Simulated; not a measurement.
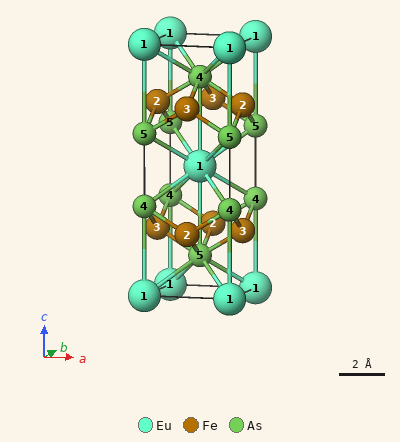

**Figure 1.** The input geometry (ball-and-stick view of the cell 2 times as large as that of the calculation, set on its symmetry axes, seen slightly off an axis; atoms are numbered from 1 in the order of the input).

**Single-point calculation, with input and output: EuFe2As2 (part 1 of 2)**

EuFe2As2 (I4/mmm, 5 atoms in the cell), computed with DFT PBE+U, scalar-relativistic, plane waves, PAW, Ueff = 6 eV on Eu f, spin-polarised.

The structure derives from an entry of the Crystallography Open Database. Figures and captions count atoms from 1; the log counts them from 0 in places.

**Input file**
```yaml
crystal:
  lattice:
    - [-1.9820295676, 1.9820295676, 5.6459427621]
    - [1.9820295676, -1.9820295676, 5.6459427621]
    - [1.9820295676, 1.9820295676, -5.6459427621]
  atoms:
    - { symbol: Eu, position: [0.0, 0.0, 0.0], spin: 7.0 }
    - { symbol: Fe, position: [0.25, 0.75, 0.5], spin: -2.5 }
    - { symbol: Fe, position: [0.75, 0.25, 0.5], spin: -2.5 }
    - { symbol: As, position: [0.3551634181, 0.3551634181, 0.0] }
    - { symbol: As, position: [0.6448365819, 0.6448365819, 0.0] }
basis:
  ecutwfc: 420
  ecutrho_ratio: 4
kpoints:
  mp_grid: { grid: [5, 5, 5] }
hamiltonian:
  xc: pbe
  hubbard: { sites: [{ species: Eu, l: f, u_eff: 6.0 }] }
  pseudopotentials: { kind: paw, frozen_core: stored }
scf:
  occupations: { method: gaussian, width: 0.05 }
output:
  forces: true
  stress: true
  eigenvalues: true
  populations: true
  hubbard: { sites: [{ species: Eu, l: f }] }
magnetization:
  spin_polarized: true
```

Hardware: 4 threads of Intel Xeon @ 2.70GHz, 189 GiB of memory available, shared host.

Launch command:
```bash
dft run input.yaml --threads 4 --pin off --max-ram 10240MiB --backend cpu --events-out ev --progress --plain --runs-dir out
```

**The program's output**
```
basis.fft_grid_basis auto: the FFT boxes are laid along the combinations [[1, 0, 1], [0, 1, 1], [0, 0, 1]] of the cell's own vectors, 3.964, 3.964 and 6.303 Å long. The dense box has 27×27×45 points. Along the cell's own vectors, as sized, it would have 45×45×45, 2.78 times as many. Of the 16 symmetry operations that the crystal satisfies within crystal.symmetry.tolerance (time reversal apart; of a slab, those that keep its plane) the dense box along the cell's own vectors carries 16, and the one as laid loses 12 of those. basis.fft_grid_basis: typed keeps the cell's own vectors: state it where this run's energies or levels are differenced outside the engine with another run's, or held beside a run that keeps those vectors.
Eu: projections on atomic orbitals take those of the free atom [Kr 4d10] 4f7 5s2 5p6 5d0 6s2, of charge +0.00 (hamiltonian.pseudopotentials.projection_atoms); the dataset's partial waves leave at most 1.0e-3 of an orbital's norm unspanned inside its sphere
Fe: projections on atomic orbitals take those of the free atom [Ne] 3s2 3p6 3d6 4s2, of charge +0.00 (hamiltonian.pseudopotentials.projection_atoms); the dataset's partial waves leave at most 1.1e-6 of an orbital's norm unspanned inside its sphere
As: projections on atomic orbitals take those of the free atom [Ar] 3d10 4s2 4p3, of charge +0.00 (hamiltonian.pseudopotentials.projection_atoms); the dataset's partial waves leave at most 1.7e-6 of an orbital's norm unspanned inside its sphere
Engine: dft, x86_64-unknown-linux-gnu
Pseudopotentials: kind: paw
Pseudopotential: Eu, paw, valence charge 17, recommended cutoff 420 eV (normal), Eu.paw
Pseudopotential: Fe, paw, valence charge 16, recommended cutoff 420 eV (normal), Fe.paw
Pseudopotential: As, paw, valence charge 15, recommended cutoff 420 eV (normal), As.paw
Functional definition: PBE
  parameter kappa = 0.804
  parameter beta = 0.06672455060314922
  exchange = pbe_x(kappa = kappa, mu = beta*pi^2/3)
  correlation = pbe_c(beta = beta)
Crystal: 5 atoms, lattice volume = 88.719 Å³
Basis set: ecut = 420 eV, 1711 PW (Γ), FFT grids on a1+a3, a2+a3, a3, exchange–correlation on 54×54×90 points (8 copies of the dense FFT grid, shifted against one another)
Bands: 55, of which v1, the nominal top of the filled ones, is band 40 counted from 1 (39 counted from 0)
Symmetry: 16 space group operations
Space group: I4/mmm (ITA 139), of the structure as read, at distance tolerance 4.5e-5 Å
Magnetic group: BNS 139.531 (UNI 1191), of the structure as read, at distance tolerance 4.5e-5 Å
k-points: 18 of 125
Non-local potential: Eu, projectors of the file, l = 0: 3, l = 1: 2, l = 2: 2, l = 3: 3
Non-local potential: Fe, projectors of the file, l = 0: 3, l = 1: 2, l = 2: 3, l = 3: 1
Non-local potential: As, projectors of the file, l = 0: 2, l = 1: 2, l = 2: 3, l = 3: 1
PAW form: soft (Blöchl's): semilocal exchange-correlation on the pseudo side does not see the compensation charge
PAW one-centre angular grid: Eu, 590 points (default); XC on 64 Gauss nodes
PAW one-centre angular grid: Fe, 590 points (default); XC on 64 Gauss nodes
PAW one-centre angular grid: As, 590 points (default); XC on 64 Gauss nodes
Initial density: superposition of atomic densities (chi_scale 0.1, normalization cell)
Starting moments: Σ|m| = 5 μB on 2 of 5 sites
Initial wavefunctions: pseudopotential atomic-orbital guess
Functional: x = pbe(κ = 0.804, μ = 0.2195149727645171), c = pbe(β = 0.06672455060314922)
SCF iter   1: F=—  HF=-27441.675379 eV  |F-HF|=—  |Δ(HF+E_count)|=         —  Δρ=1.09e-1 (↑1.09e-1 ↓3.27e-2)  dr2=1.75e1  dr2_m=3.12e0  M=4.380 μB ∫|m|=9.701 μB  β_m=0.30  ethr=3.10e-3  ⟨swp⟩=5.9  Hψ=6877  notcnv=0  defer=12
preconditioner: auto → Kerker (q_TF=auto, 2.676 Å⁻¹)  [metal: Δε(μ)=0.027 eV  Ē_g=10.883 eV  σ=0.050 eV  W_gap=0.29  n_scr=32 (ndim 8)  ℏωp=25.2 eV  f_vac=0.000  D(μ)=5.28/eV (n_scr^D=52)]
spin=Collinear: Kerker preconditioning applied to the charge; magnetization (m = ρ↑ − ρ↓) channel mixes plain (no charge-response kernel on spin).
SCF iter   2: F=—  HF=-27441.154495 eV  |F-HF|=—  |Δ(HF+E_count)|=   5.21e-1  Δρ=5.56e-2 (↑3.35e-2 ↓5.56e-2)  dr2=3.07e0  dr2_m=6.06e-1  M=3.633 μB ∫|m|=10.663 μB  β_m=0.30  ethr=3.10e-3  ⟨swp⟩=2.6  Hψ=4313  notcnv=0
preconditioner: auto → Resta (q_TF=auto, 2.676 Å⁻¹)  ε∞=6.6  [insulator: Δε(μ)=0.083 eV  Ē_g=10.687 eV  σ=0.050 eV  W_gap=0.60  n_scr=32 (ndim 8)  ℏωp=25.2 eV  f_vac=0.000  D(μ)=4.90/eV (n_scr^D=40)  ε∞_Penn≈6.6]
spin=Collinear: Resta preconditioning applied to the charge; magnetization (m = ρ↑ − ρ↓) channel mixes plain (no charge-response kernel on spin).
SCF iter   3: F=—  HF=-27441.249784 eV  |F-HF|=—  |Δ(HF+E_count)|=   9.53e-2  Δρ=3.97e-2 (↑3.97e-2 ↓2.55e-2)  dr2=2.21e0  dr2_m=7.00e-1  M=4.171 μB ∫|m|=10.242 μB  β_m=0.26  ethr=3.10e-3  ⟨swp⟩=2.6  Hψ=3399  notcnv=0
SCF iter   4: F=—  HF=-27441.757113 eV  |F-HF|=—  |Δ(HF+E_count)|=   5.07e-1  Δρ=2.33e-2 (↑1.85e-2 ↓2.33e-2)  dr2=3.02e-1  dr2_m=2.96e-1  M=4.559 μB ∫|m|=10.140 μB  β_m=0.41  ethr=2.80e-3  ⟨swp⟩=2.8  Hψ=2932  notcnv=0
SCF iter   5: F=—  HF=-27441.965590 eV  |F-HF|=—  |Δ(HF+E_count)|=   2.08e-1  Δρ=1.92e-2 (↑1.84e-2 ↓1.92e-2)  dr2=2.33e-2  dr2_m=2.69e-1  M=5.293 μB ∫|m|=9.475 μB  β_m=0.75  ethr=3.82e-4  ⟨swp⟩=3.1  Hψ=4385  notcnv=0
SCF iter   6: F=—  HF=-27442.184790 eV  |F-HF|=—  |Δ(HF+E_count)|=   2.19e-1  Δρ=3.26e-2 (↑3.26e-2 ↓1.13e-2)  dr2=4.88e-1  dr2_m=3.76e-1  M=6.130 μB ∫|m|=8.537 μB  β_m=0.75  ethr=2.95e-5  ⟨swp⟩=3.9  Hψ=4995  notcnv=0
SCF iter   7: F=—  HF=-27442.220622 eV  |F-HF|=—  |Δ(HF+E_count)|=   3.58e-2  Δρ=1.45e-2 (↑1.45e-2 ↓6.72e-3)  dr2=7.65e-2  dr2_m=7.99e-2  M=6.461 μB ∫|m|=8.017 μB  β_m=0.81  ethr=2.95e-5  ⟨swp⟩=3.9  Hψ=4588  notcnv=0
SCF iter   8: F=—  HF=-27442.244217 eV  |F-HF|=—  |Δ(HF+E_count)|=   2.36e-2  Δρ=5.67e-3 (↑3.44e-3 ↓5.67e-3)  dr2=6.54e-3  dr2_m=1.44e-2  M=6.794 μB ∫|m|=7.482 μB  β_m=0.85  ethr=2.95e-5  ⟨swp⟩=2.8  Hψ=4090  notcnv=0
SCF iter   9: F=—  HF=-27442.250975 eV  |F-HF|=—  |Δ(HF+E_count)|=   6.76e-3  Δρ=5.49e-3 (↑5.49e-3 ↓4.74e-3)  dr2=2.42e-3  dr2_m=2.07e-2  M=6.732 μB ∫|m|=7.628 μB  β_m=0.60  ethr=8.27e-6  ⟨swp⟩=2.8  Hψ=4000  notcnv=0
SCF iter  10: F=—  HF=-27442.256525 eV  |F-HF|=—  |Δ(HF+E_count)|=   5.55e-3  Δρ=2.93e-3 (↑1.77e-3 ↓2.93e-3)  dr2=2.12e-3  dr2_m=3.47e-3  M=6.870 μB ∫|m|=7.403 μB  β_m=0.68  ethr=3.07e-6  ⟨swp⟩=2.5  Hψ=4066  notcnv=0
SCF iter  11: F=—  HF=-27442.257123 eV  |F-HF|=—  |Δ(HF+E_count)|=   5.98e-4  Δρ=2.47e-3 (↑1.12e-3 ↓2.47e-3)  dr2=1.19e-3  dr2_m=2.31e-3  M=6.885 μB ∫|m|=7.380 μB  β_m=0.77  ethr=2.69e-6  ⟨swp⟩=1.3  Hψ=2021  notcnv=0
SCF iter  12: F=—  HF=-27442.257626 eV  |F-HF|=—  |Δ(HF+E_count)|=   5.03e-4  Δρ=1.42e-3 (↑1.42e-3 ↓9.29e-4)  dr2=1.12e-3  dr2_m=9.14e-4  M=6.881 μB ∫|m|=7.387 μB  β_m=0.67  ethr=1.51e-6  ⟨swp⟩=2.2  Hψ=3616  notcnv=0
SCF iter  13: F=—  HF=-27442.257663 eV  |F-HF|=—  |Δ(HF+E_count)|=   3.70e-5  Δρ=9.11e-4 (↑9.11e-4 ↓7.86e-4)  dr2=1.48e-4  dr2_m=5.46e-4  M=6.876 μB ∫|m|=7.389 μB  β_m=0.83  ethr=1.41e-6  ⟨swp⟩=1.0  Hψ=2016  notcnv=0
SCF iter  14: F=—  HF=-27442.257955 eV  |F-HF|=—  |Δ(HF+E_count)|=   2.92e-4  Δρ=5.22e-4 (↑4.57e-4 ↓5.22e-4)  dr2=1.39e-5  dr2_m=1.92e-4  M=6.840 μB ∫|m|=7.427 μB  β_m=0.92  ethr=1.87e-7  ⟨swp⟩=2.0  Hψ=2943  notcnv=0
Initial density: handed on by an earlier stage of this run
Starting moments: Σ|m| = 5 μB on 2 of 5 sites; this step starts from the density that it was given
iter 1 solved again at ethr=2.19e-8 eV; its pass at ethr=1.27e-6 eV (dr2=1.73e-5 eV) is discarded
```

Timing: the PBE+U single point behind this (5 atoms in its input) needed 17 s of wall time on 4 threads of Intel Xeon at 2.7 GHz. The machine was shared, so the time is rough. The program was a development build.
